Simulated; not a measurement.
## In_Al in AlN (P6_3mc), charge −1

Wanted: the geometry of In_Al at charge −1 in AlN (P6_3mc), and the states that it brings. We take a cell of 72 host atoms with 1 Al taken out and 1 In put in.

Method: plane-wave PAW DFT, r2SCAN and HSE06; relaxation and single points of a defect supercell at fixed charge in a uniform background.

**1. The starting structure**

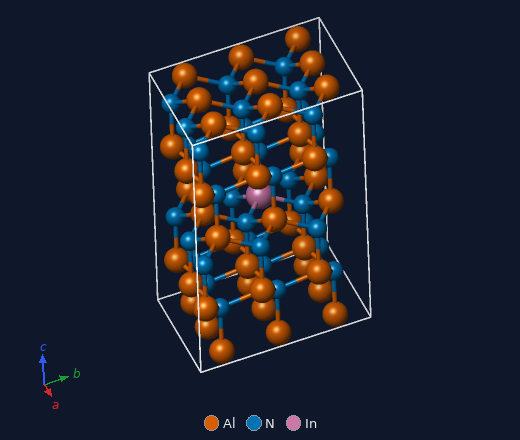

The starting structure, seen slightly off an axis (aluminium orange, nitrogen blue, indium pink). Some periodic images of atoms are drawn too.

The cell holds 72 atoms: 35 Al, 36 N and 1 In. Cell: a = 9.320 Å, b = 9.320 Å, c = 9.956 Å, α = 90.0°, β = 90.0°, γ = 120.0°. It derives from AlN (space group P6_3mc). Nearest the centre at fractional (0.444, 0.556, 0.500): In34 at 0.00 Å, N11 at 1.89 Å, N43 at 1.89 Å, N35 at 1.89 Å, N40 at 1.90 Å, Al9 at 3.07 Å, Al13 at 3.07 Å, Al41 at 3.07 Å. The cell carries charge −1.

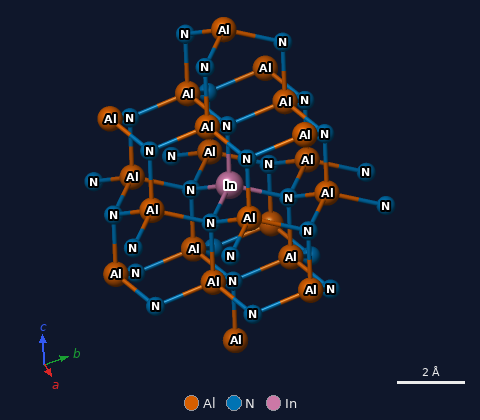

The atoms within 5 Å of the centre.

Structure file:

```xyz
72
Lattice="9.3196 0.0000 0.0000 -4.6598 8.0710 0.0000 0.0000 0.0000 9.9565" Properties=species:S:1:pos:R:3 pbc="T T T"
Al    1.5533    0.8968    2.4852
Al    0.0000    1.7936    4.9743
N     1.5533    0.8968    4.3848
N     0.0000    1.7936    1.8957
Al    1.5533    0.8968    7.4634
Al    0.0000    1.7936    9.9525
N     1.5533    0.8968    9.3631
N     0.0000    1.7936    6.8739
Al    0.0000    3.5871    2.4852
Al   -1.5533    4.4839    4.9743
N     0.0000    3.5871    4.3848
N    -1.5533    4.4839    1.8957
Al    0.0000    3.5871    7.4634
Al   -1.5533    4.4839    9.9525
N     0.0000    3.5871    9.3631
N    -1.5533    4.4839    6.8739
Al   -1.5533    6.2774    2.4852
Al   -3.1065    7.1742    4.9743
N    -1.5533    6.2774    4.3848
N    -3.1065    7.1742    1.8957
Al   -1.5533    6.2774    7.4634
Al   -3.1065    7.1742    9.9525
N    -1.5533    6.2774    9.3631
N    -3.1065    7.1742    6.8739
Al    4.6598    0.8968    2.4852
Al    3.1065    1.7936    4.9743
N     4.6598    0.8968    4.3848
N     3.1065    1.7936    1.8957
Al    4.6598    0.8968    7.4634
Al    3.1065    1.7936    9.9525
N     4.6598    0.8968    9.3631
N     3.1065    1.7936    6.8739
Al    3.1065    3.5871    2.4852
In    1.5533    4.4839    4.9743
N     3.1065    3.5871    4.3848
N     1.5533    4.4839    1.8957
Al    3.1065    3.5871    7.4634
Al    1.5533    4.4839    9.9525
N     3.1065    3.5871    9.3631
N     1.5533    4.4839    6.8739
Al    1.5533    6.2774    2.4852
Al    0.0000    7.1742    4.9743
N     1.5533    6.2774    4.3848
N     0.0000    7.1742    1.8957
Al    1.5533    6.2774    7.4634
Al    0.0000    7.1742    9.9525
N     1.5533    6.2774    9.3631
N     0.0000    7.1742    6.8739
Al    7.7663    0.8968    2.4852
Al    6.2130    1.7936    4.9743
N     7.7663    0.8968    4.3848
N     6.2130    1.7936    1.8957
Al    7.7663    0.8968    7.4634
Al    6.2130    1.7936    9.9525
N     7.7663    0.8968    9.3631
N     6.2130    1.7936    6.8739
Al    6.2130    3.5871    2.4852
Al    4.6598    4.4839    4.9743
N     6.2130    3.5871    4.3848
N     4.6598    4.4839    1.8957
Al    6.2130    3.5871    7.4634
Al    4.6598    4.4839    9.9525
N     6.2130    3.5871    9.3631
N     4.6598    4.4839    6.8739
Al    4.6598    6.2774    2.4852
Al    3.1065    7.1742    4.9743
N     4.6598    6.2774    4.3848
N     3.1065    7.1742    1.8957
Al    4.6598    6.2774    7.4634
Al    3.1065    7.1742    9.9525
N     4.6598    6.2774    9.3631
N     3.1065    7.1742    6.8739
```

The host's dielectric constants go in as inputs: (4.49, 4.49, 4.72) for the electrons alone, (8.15, 8.15, 9.65) with the ions, computed on the host (DFPT, PBEsol, on the r2SCAN cell), and a cell off the functional's own equilibrium shifts the ionic part.

The cell's shortest repeat is 9.3 Å.

The run is spin-polarised, with the moment locked to 1 μB.

**2. Relaxation, r2SCAN**

Random displacements of about 0.05 Å break the site symmetry at the start, so that the relaxation can reach a distorted minimum if there is one. Forces are taken at one point at (¼, ¼, ¼). The cell holds 1 electron more than the neutral one, with a uniform background that keeps it neutral on the whole. The electron count is odd, so at least one spin is unpaired; this run locks the moment at 1 μB.

Contents of qm1_M1.relax/input.yaml:

```yaml
crystal:
  lattice:
    - [3.10652185, 3.0e-08, 0.0]
    - [-1.55326095, 2.69032682, 0.0]
    - [0.0, 0.0, 4.97823886]
  atoms:
    - { symbol: Al, position: [0.666667, 0.333333, 0.499203] }
    - { symbol: Al, position: [0.333333, 0.666667, 0.999203] }
    - { symbol: "N", position: [0.666667, 0.333333, 0.880797] }
    - { symbol: "N", position: [0.333333, 0.666667, 0.380797] }
  supercell: [3, 3, 2]
  defects: [{ substitution: { at: 33, symbol: In } }]
total_charge: -1
basis:
  ecutwfc: 500
  xc_grid: 2
hamiltonian:
  xc: r2scan
  pseudopotentials: { kind: paw, paw: { folder: soft_1 } }
kpoints:
  mp_grid: { grid: [1, 1, 1], shift: [0.25, 0.25, 0.25] }
magnetization:
  spin_polarized: true
  initial_magnetization: 1
  spin_locking: { lock_magnetization: hard }
scf:
  occupations: { method: fixed }
  max_iter: 100
output:
  forces: true
  charged_corrections:
    epsilon: [4.49, 4.49, 4.72]
    static_epsilon: [8.15, 8.15, 9.65]
    defect_position: [0.444444, 0.555556, 0.499602]
relax:
  f_tol: 0.02
  max_steps: 60
  random_displacement: { amplitude: 0.05, seed: 5754 }
checkpoint:
  write: "../qm1_M1.relax.run"
  compress: false
  write_wavefunctions: true
  write_every: 100000
```

Launch:

```bash
$ dft run input.yaml --threads 8 --pin off --max-ram 18841MiB --backend cpu --events-out ev --progress --plain --runs-dir out
```

Numbers of over 12 decimals in the logs are rounded to 6 here.

What it wrote:

```text
[... repeated set-up lines and file paths are left out, and long positions are rounded to six places ...]
Warning: This run holds its total moment fixed (magnetization.spin_locking.lock_magnetization: hard) and mixes its density by anderson or broyden (scf.mixing.algorithm, typed or taken by auto). [...]
Engine: dft, aarch64-unknown-linux-gnu
Pseudopotentials: kind: paw
Pseudopotential: Al, paw, valence charge 3, recommended cutoff 500 eV (meta_gga), soft_1/Al.paw
Pseudopotential: N, paw, valence charge 5, recommended cutoff 500 eV (meta_gga), soft_1/N.paw
Pseudopotential: In, paw, valence charge 13, recommended cutoff 500 eV (meta_gga), soft_1/In.paw
Functional definition: r2SCAN
  parameter k0 = 0.174
  parameter k1 = 0.065
  parameter a1 = 4.9479
  exchange = r2scan_x(k0 = k0, k1 = k1, a1 = a1)
  correlation = r2scan_c
Crystal: 72 atoms, lattice volume = 748.907 Å³
Basis set: ecut = 500 eV, 18913 PW (Γ), exchange–correlation on 144×144×150 points (8 copies of the dense FFT grid, shifted against one another)
Bands: 222, of which v1, the nominal top of the filled ones, is band 150 counted from 1 (149 counted from 0)
Symmetry: 1 space group operations
k-points: 1
Non-local potential: Al, projectors of the file, l = 0: 2, l = 1: 2, l = 2: 1
Non-local potential: N, projectors of the file, l = 0: 2, l = 1: 2, l = 2: 1
Non-local potential: In, projectors of the file, l = 0: 2, l = 1: 2, l = 2: 2, l = 3: 1
PAW form: soft (Blöchl's): semilocal exchange-correlation on the pseudo side does not see the compensation charge
PAW frozen core: Al, regenerated for the run's functional (the file was generated under x = pbe(κ = 0.804, μ = 0.219515), c = pbe(β = 0.066725))
PAW frozen core: N, regenerated for the run's functional (the file was generated under x = pbe(κ = 0.804, μ = 0.219515), c = pbe(β = 0.066725))
PAW frozen core: In, regenerated for the run's functional (the file was generated under x = pbe(κ = 0.804, μ = 0.219515), c = pbe(β = 0.066725))
PAW one-centre angular grid: Al, 302 points (default); XC on 160 Gauss nodes
PAW one-centre angular grid: N, 302 points (default); XC on 160 Gauss nodes
PAW one-centre angular grid: In, 590 points (default); XC on 160 Gauss nodes
Initial density: superposition of atomic densities (chi_scale 0.1, normalization cell, long waves kept (reshape's long-wave potential 0.23 eV rms))
Starting moments: Σ|m| = 1 μB on 72 of 72 sites
Initial wavefunctions: pseudopotential atomic-orbital guess
Functional: x = r2scan, c = r2scan; τ floored in thin density (d = 2e-4 eV/Å³)
SCF iter   1: F=—  HF=-38512.049924 eV  |F-HF|=—  |Δ(HF+E_count)|=         —  Δρ=6.58e-2 (↑6.58e-2 ↓6.58e-2)  dr2=1.61e2  dr2_τ=4.82e0  dr2_m=1.23e-2  M=1.000 μB ∫|m|=1.002 μB  β_m=1.20  ethr=3.10e-3  ⟨swp⟩=4.0  Hψ=1518  notcnv=0  defer=134
preconditioner: auto → Resta (q_TF=auto, 2.341 Å⁻¹)  ε∞=3.3  [insulator: Δε(μ)=0.744 eV  Ē_g=15.513 eV  n_scr=162 (ndim 8)  ℏωp=23.5 eV  f_vac=0.000  ε∞_Penn≈3.3]
spin=Collinear: Resta preconditioning applied to the charge; magnetization (m = ρ↑ − ρ↓) channel mixes plain (no charge-response kernel on spin).
SCF iter   2: F=—  HF=-38480.636482 eV  |F-HF|=—  |Δ(HF+E_count)|=    3.14e1  Δρ=3.44e-2 (↑3.44e-2 ↓3.43e-2)  dr2=4.38e1  dr2_τ=3.57e-1  dr2_m=7.56e-4  M=1.000 μB ∫|m|=1.067 μB  β_m=1.20  ethr=3.10e-3  ⟨swp⟩=3.0  Hψ=784  notcnv=0  defer=137  κ⁻¹=1.0e0(r=1)
SCF iter   3: F=—  HF=-38476.439098 eV  |F-HF|=—  |Δ(HF+E_count)|=    4.20e0  Δρ=1.75e-2 (↑1.75e-2 ↓1.73e-2)  dr2=5.58e0  dr2_τ=5.89e-2  dr2_m=4.79e-3  M=1.000 μB ∫|m|=1.089 μB  β_m=1.20  ethr=3.10e-3  ⟨swp⟩=3.0  Hψ=647  notcnv=0  defer=133  κ⁻¹=6.2e-2(r=2)
SCF iter   4: F=—  HF=-38477.071372 eV  |F-HF|=—  |Δ(HF+E_count)|=   6.32e-1  Δρ=1.20e-2 (↑1.20e-2 ↓1.17e-2)  dr2=2.06e0  dr2_τ=3.09e-2  dr2_m=2.44e-3  M=1.000 μB ∫|m|=1.083 μB  β_m=1.20  ethr=1.87e-3  ⟨swp⟩=2.0  Hψ=466  notcnv=0  defer=139  κ⁻¹=6.2e-3(r=3)
SCF iter   5: F=—  HF=-38477.216735 eV  |F-HF|=—  |Δ(HF+E_count)|=   1.45e-1  Δρ=1.75e-3 (↑1.75e-3 ↓1.69e-3)  dr2=7.53e-2  dr2_τ=9.25e-4  dr2_m=4.87e-3  M=1.000 μB ∫|m|=1.264 μB  β_m=1.20  ethr=6.90e-4  ⟨swp⟩=3.5  Hψ=580  notcnv=0  defer=140  κ⁻¹=4.9e-4(r=4)
SCF iter   6: F=—  HF=-38477.252467 eV  |F-HF|=—  |Δ(HF+E_count)|=   3.57e-2  Δρ=1.08e-3 (↑1.08e-3 ↓9.56e-4)  dr2=3.29e-2  dr2_τ=3.09e-4  dr2_m=4.45e-4  M=1.000 μB ∫|m|=1.140 μB  β_m=1.20  ethr=2.52e-5  ⟨swp⟩=3.0  Hψ=616  notcnv=0  defer=141  κ⁻¹=2.1e-4(r=5)
SCF iter   7: F=—  HF=-38477.253690 eV  |F-HF|=—  |Δ(HF+E_count)|=   1.22e-3  Δρ=7.18e-4 (↑7.18e-4 ↓6.55e-4)  dr2=1.94e-2  dr2_τ=1.14e-4  dr2_m=8.63e-5  M=1.000 μB ∫|m|=1.118 μB  β_m=1.20  ethr=1.10e-5  ⟨swp⟩=3.0  Hψ=535  notcnv=0  defer=141  κ⁻¹=4.0e-5(r=6)
SCF iter   8: F=—  HF=-38477.253533 eV  |F-HF|=—  |Δ(HF+E_count)|=   1.57e-4  Δρ=3.79e-4 (↑3.51e-4 ↓3.79e-4)  dr2=4.84e-3  dr2_τ=3.10e-5  dr2_m=8.21e-5  M=1.000 μB ∫|m|=1.130 μB  β_m=1.20  ethr=6.49e-6  ⟨swp⟩=3.0  Hψ=535  notcnv=0  defer=141  κ⁻¹=1.8e-5(r=7)
SCF iter   9: F=—  HF=-38477.254040 eV  |F-HF|=—  |Δ(HF+E_count)|=   5.07e-4  Δρ=2.38e-4 (↑2.38e-4 ↓2.25e-4)  dr2=1.61e-3  dr2_τ=1.26e-5  dr2_m=5.38e-5  M=1.000 μB ∫|m|=1.125 μB  β_m=1.20  ethr=1.62e-6  ⟨swp⟩=2.5  Hψ=712  notcnv=0  defer=141  κ⁻¹=8.1e-6(r=8)
SCF iter  10: F=—  HF=-38477.254398 eV  |F-HF|=—  |Δ(HF+E_count)|=   3.58e-4  Δρ=1.73e-4 (↑1.73e-4 ↓1.54e-4)  dr2=8.15e-4  dr2_τ=6.23e-6  dr2_m=1.65e-5  M=1.000 μB ∫|m|=1.120 μB  β_m=1.20  ethr=5.38e-7  ⟨swp⟩=2.5  Hψ=565  notcnv=0  defer=141  κ⁻¹=6.0e-6(r=8)
SCF iter  11: F=—  HF=-38477.254479 eV  |F-HF|=—  |Δ(HF+E_count)|=   8.06e-5  Δρ=9.92e-5 (↑9.92e-5 ↓9.76e-5)  dr2=2.42e-4  dr2_τ=2.34e-6  dr2_m=3.22e-6  M=1.000 μB ∫|m|=1.121 μB  β_m=1.20  ethr=2.73e-7  ⟨swp⟩=2.0  Hψ=528  notcnv=0  defer=141  κ⁻¹=2.2e-5(r=8)
SCF iter  12: F=—  HF=-38477.254514 eV  |F-HF|=—  |Δ(HF+E_count)|=   3.53e-5  Δρ=3.13e-5 (↑3.11e-5 ↓3.13e-5)  dr2=2.45e-5  dr2_τ=2.35e-7  dr2_m=9.82e-7  M=1.000 μB ∫|m|=1.122 μB  β_m=1.20  ethr=8.09e-8  ⟨swp⟩=2.5  Hψ=528  notcnv=0  defer=141  κ⁻¹=9.4e-6(r=8)
SCF iter  13: F=—  HF=-38477.254519 eV  |F-HF|=—  |Δ(HF+E_count)|=   5.12e-6  Δρ=1.89e-5 (↑1.89e-5 ↓1.51e-5)  dr2=1.04e-5  dr2_τ=7.46e-8  dr2_m=4.95e-7  M=1.000 μB ∫|m|=1.122 μB  β_m=1.20  ethr=3.34e-9  ⟨swp⟩=3.5  Hψ=1051  notcnv=0  κ⁻¹=9.9e-5(r=8)
SCF iter  14: F=—  HF=-38477.254519 eV  |F-HF|=—  |Δ(HF+E_count)|=   3.34e-7  Δρ=1.22e-5 (↑1.22e-5 ↓8.92e-6)  dr2=3.74e-6  dr2_τ=3.46e-8  dr2_m=1.84e-7  M=1.000 μB ∫|m|=1.122 μB  β_m=1.20  ethr=3.34e-9  ⟨swp⟩=3.5  Hψ=975  notcnv=0  κ⁻¹=9.6e-5(r=8)
[...]
SCF iter   2: F=—  HF=-38481.949059 eV  |F-HF|=—  |Δ(HF+E_count)|=   4.91e-4  Δρ=3.19e-5 (↑3.17e-5 ↓3.19e-5)  dr2=3.29e-5  dr2_τ=1.18e-7  dr2_m=2.06e-8  M=1.000 μB ∫|m|=1.146 μB  β_m=1.20  ethr=2.50e-8  ⟨swp⟩=2.0  Hψ=687  notcnv=0  defer=130  κ⁻¹=1.0e0(r=1)
SCF iter   3: F=—  HF=-38481.949053 eV  |F-HF|=—  |Δ(HF+E_count)|=   5.91e-6  Δρ=1.65e-5 (↑1.65e-5 ↓1.65e-5)  dr2=8.70e-6  dr2_τ=4.25e-8  dr2_m=6.34e-9  M=1.000 μB ∫|m|=1.146 μB  β_m=1.20  ethr=1.10e-8  ⟨swp⟩=2.0  Hψ=541  notcnv=0  defer=130  κ⁻¹=1.3e-1(r=2)
SCF iter   4: F=—  HF=-38481.949052 eV  |F-HF|=—  |Δ(HF+E_count)|=   1.19e-6  Δρ=6.71e-6 (↑6.53e-6 ↓6.71e-6)  dr2=1.42e-6  dr2_τ=9.38e-9  dr2_m=2.51e-9  M=1.000 μB ∫|m|=1.146 μB  β_m=1.20  ethr=2.91e-9  ⟨swp⟩=2.0  Hψ=541  notcnv=0  defer=130  κ⁻¹=6.9e-3(r=3)
SCF iter   5: F=—  HF=-38481.949052 eV  |F-HF|=—  |Δ(HF+E_count)|=   2.31e-8  Δρ=2.77e-6 (↑2.77e-6 ↓2.74e-6)  dr2=2.08e-7  dr2_τ=1.24e-9  dr2_m=1.71e-9  M=1.000 μB ∫|m|=1.146 μB  β_m=1.20  ethr=4.74e-10  ⟨swp⟩=2.0  Hψ=508  notcnv=0  defer=130  κ⁻¹=1.0e-3(r=4)
SCF iter   6: F=—  HF=-38481.949052 eV  |F-HF|=—  |Δ(HF+E_count)|=   1.30e-8  Δρ=1.45e-6 (↑1.43e-6 ↓1.45e-6)  dr2=5.37e-8  dr2_τ=4.02e-10  dr2_m=5.09e-10  M=1.000 μB ∫|m|=1.146 μB  β_m=1.20  ethr=3.34e-11  ⟨swp⟩=3.5  Hψ=1033  notcnv=0  κ⁻¹=5.4e-4(r=5)
SCF iter   7: F=-38481.949052 eV  HF=-38481.949052 eV  |F-HF|=1.92e-9  |Δ(HF+E_count)|=   7.92e-9  Δρ=4.61e-7 (↑4.49e-7 ↓4.61e-7)  dr2=4.72e-9  dr2_τ=4.35e-11  dr2_m=6.60e-11  M=1.000 μB ∫|m|=1.146 μB  ethr=1.80e-11  ⟨swp⟩=3.0  Hψ=978  notcnv=0
SCF 15 converged in 7 iterations: F = -38481.949052 eV  dr2 = 4.72e-9
relax step  15: F+E_penalty+E_count = -38481.94905225 eV  Δ(F+E_penalty+E_count) = -9.728e-5 eV  max|allowed force component| = 5.899e-3 eV/Å  Δτ_max = 0.0012 Å  (7 SCF iters, accepted)
NSCF: frozen V_eff on 1 k-points
the band table was solved once a step of the walk had ended and its energy, with any forces and stress, was formed, with the checks that follow a solve (2372 applications of the Hamiltonian). They found nothing against the state; [...]
iter 1 solved again at ethr=1.58e-12 eV; its pass at ethr=3.10e-3 eV (dr2=4.72e-9 eV) is discarded
SCF iter   1: F=—  HF=-38481.949052 eV  |F-HF|=—  |Δ(HF+E_count)|=         —  Δρ=4.60e-7 (↑4.49e-7 ↓4.60e-7)  dr2=4.72e-9  dr2_τ=4.34e-11  dr2_m=6.58e-11  M=1.000 μB ∫|m|=1.146 μB  β_m=1.20  ethr=1.58e-12  ⟨swp⟩=2.5  Hψ=1536  notcnv=0
SCF iter   2: F=-38481.949052 eV  HF=-38481.949052 eV  |F-HF|=1.19e-9  |Δ(HF+E_count)|=   1.32e-9  Δρ=3.31e-7 (↑3.30e-7 ↓3.31e-7)  dr2=2.61e-9  dr2_τ=2.04e-11  dr2_m=3.25e-12  M=1.000 μB ∫|m|=1.146 μB  ethr=1.58e-12  ⟨swp⟩=2.0  Hψ=710  notcnv=0
SCF 16 converged in 2 iterations: F = -38481.949052 eV  dr2 = 2.61e-9
NSCF: frozen V_eff on 1 k-points
the band table was solved once a step of the walk had ended and its energy, with any forces and stress, was formed, with the checks that follow a solve (1595 applications of the Hamiltonian). They found nothing against the state; [...]
SCF converged after 2 iterations
Stability not checked: this state was not tested for a lower state beside it, because the mixer in use, unlike msr1, does not test its closes by its own steps (another_mixer; see scf.mixing.algorithm and scf.lower_state_search)
Magnetization: 1.0000 μB (150.0000 up, 149.0000 down)
Absolute magnetization: 1.1560 μB (∫|ρ↑−ρ↓|, with the PAW one-centre terms)
Spin contamination: 0.0049 ħ² per cell (⟨S²⟩ above its minimum at these occupations)
Per-site moments (μB) at R_I (Å): [(5.8691361067714306e-5, 0.774439), (0.000173596, 0.751028), (0.00117087, 0.777118), [... 69 left out ...]
Free energy (F): -38481.949052 eV
Harris-Foulkes:  -38481.949052 eV  (|F-HF|=1.19e-9)
Internal energy: -38481.949052 eV  (E = F + TS)
E sigma→0 (E₀):  -38481.949052 eV
Fermi energy:    11.515588 (↑ 11.515588, ↓ 7.180889) eV
--- Per-component energies (eV) ---
  E_band       = 431.616401
  E_kinetic    = 5905.017885
  E_local      = -8895.930287  (includes V_loc(G=0)·N_el)
  E_nonlocal   = 1895.898266
  E_hartree    = 3398.204009
  E_xc         = -3577.332062
  E_vxc        = -4326.905596  (∫ρ·V_xc dr)
  E_paw        = -25544.619139  (= ΣΔE_a)
  E_vpaw       = -1175.315723  (= ΣTr[D̂ρ^β])
  E_aug_tail   = 0.000256  (compensation charges beyond the density's cutoff)
  E_vtau       = 232.443619  (kinetic-family band-sum trace: ∫τ·v_τ [+ j·A + Jᵃ·Aᵃ] dr)
  E_ewald      = -11660.985413
  E_core_change = -2.202567  (= ΣΔE_core)
  E_smearing   = -0.000000  (= −TS)
  E_closure    = -0.000000  (closes the sum)
  E_deformation_potential = -17.464263  (in the stress; not in F)
  Σ components = -38481.949052   (vs F -38481.949052, Δ=0.00e0)
--- Forces (eV/Å), atoms counted from 1 ---
  atom   1  Al     0.00020398     0.00155807     0.00148324
  atom   2  Al     0.00162099     0.00265469    -0.00074269
  [... 6 atoms left out ...]
  atom   9  Al     0.00062474    -0.00146852     0.00415283
  [... 1 atom left out ...]
  atom  11  N     -0.00093468    -0.00124278    -0.00234514
  [... 1 atom left out ...]
  atom  13  Al     0.00084444     0.00015796    -0.00029441
  [... 19 atoms left out ...]
  atom  33  Al    -0.00032931    -0.00042500     0.00332040
  atom  34  In    -0.00140985    -0.00255863    -0.00584554
  atom  35  N      0.00181400     0.00102044    -0.00219031
  [... 4 atoms left out ...]
  atom  40  N      0.00061643    -0.00103774     0.00576495
  atom  41  Al     0.00081677    -0.00032875    -0.00176867
  [... 1 atom left out ...]
  atom  43  N      0.00237866    -0.00055577    -0.00257499
  [... 1 atom left out ...]
  atom  45  Al    -0.00031815     0.00027599     0.00210767
  [... 27 atoms left out ...]
  max |Σ_I F_I| component: 9.91e-3 eV/Å
--- Charged-cell corrections in eV (Makov–Payne, q = -1.000 e, ε = [8.150, 8.150, 9.650]) ---
  F (periodic)     = -38481.949052  (uncorrected; the corrections below are reported, never added to it)
  E_corr1          = +0.262777  (monopole, q²α_M/2ε̄L, of the cell on which ε is isotropic)
  F Makov-Payne    = -38481.686275  (F + E_corr1; no measured alignment; for a localised charge, not one spread in a band: unchecked)
  no potential alignment in this run, which stands beside a crystal: run the host's input off dft write-host-input, and read the two finished runs by dft place-levels (neither reads a slab, a wire or a sheet, whose cell leaves a vacuum)
--- Band table (eV) ---
  k-point 0 ↑: bands = ["-8.6032", "-8.2884", "-8.2696", "-8.1356", [... 214 left out ...] "18.1618", "18.2004", "18.2394", "18.5662"]
  k-point 0 ↓: bands = ["-8.5901", "-8.2813", "-8.2465", "-8.1194", [... 214 left out ...] "18.1824", "18.2305", "18.2861", "18.6138"]
--- Relaxed structure (15 steps of the walk, 14 accepted, 0 SCFs on fresh bases) ---
  F+E_penalty+E_count = -38481.94905225 eV   max|allowed force component| = 5.899e-3 eV/Å
  atoms:
    - { symbol: Al, position: [0.221765, 0.110258, 0.249266] }
    - { symbol: Al, position: [0.107320, 0.218591, 0.497907] }
    [... 6 atoms left out ...]
    - { symbol: Al, position: [0.217450, 0.440763, 0.240112] }
    [... 1 atom left out ...]
    - { symbol: N, position: [0.189236, 0.422922, 0.422777] }
    [... 1 atom left out ...]
    - { symbol: Al, position: [0.220522, 0.443581, 0.754890] }
    [... 19 atoms left out ...]
    - { symbol: Al, position: [0.555435, 0.444228, 0.247590] }
    - { symbol: In, position: [0.434448, 0.565465, 0.505025] }
    - { symbol: N, position: [0.560850, 0.438848, 0.435900] }
    [... 4 atoms left out ...]
    - { symbol: N, position: [0.447165, 0.552167, 0.726685] }
    - { symbol: Al, position: [0.558986, 0.782298, 0.240064] }
    [... 1 atom left out ...]
    - { symbol: N, position: [0.576952, 0.810682, 0.422647] }
    [... 1 atom left out ...]
    - { symbol: Al, position: [0.555979, 0.778984, 0.754768] }
    [... 27 atoms left out ...]
```

Run time: 3.2 min. Hardware: 8 threads of Arm Neoverse V2, shared host; peak memory 2.8 GiB.

(Continued in part 2 of 2.)

[Logs are printed without paths, hosts, clocks, repeated set-up lines and the standing remarks that a program may print on its own settings, such as how far it seeks lower states.]

[Hosts, paths, dates, database ids (printed as entryN), source tags and the programs' standing remarks are cut or masked in the printed files.]

[A defect's name tells the site on which it was built; relaxed atoms can leave that site.]

[For some hosts the program warned that the k-mesh of the response run may be too coarse for force constants and the static dielectric constant; such warnings are not shown here.]
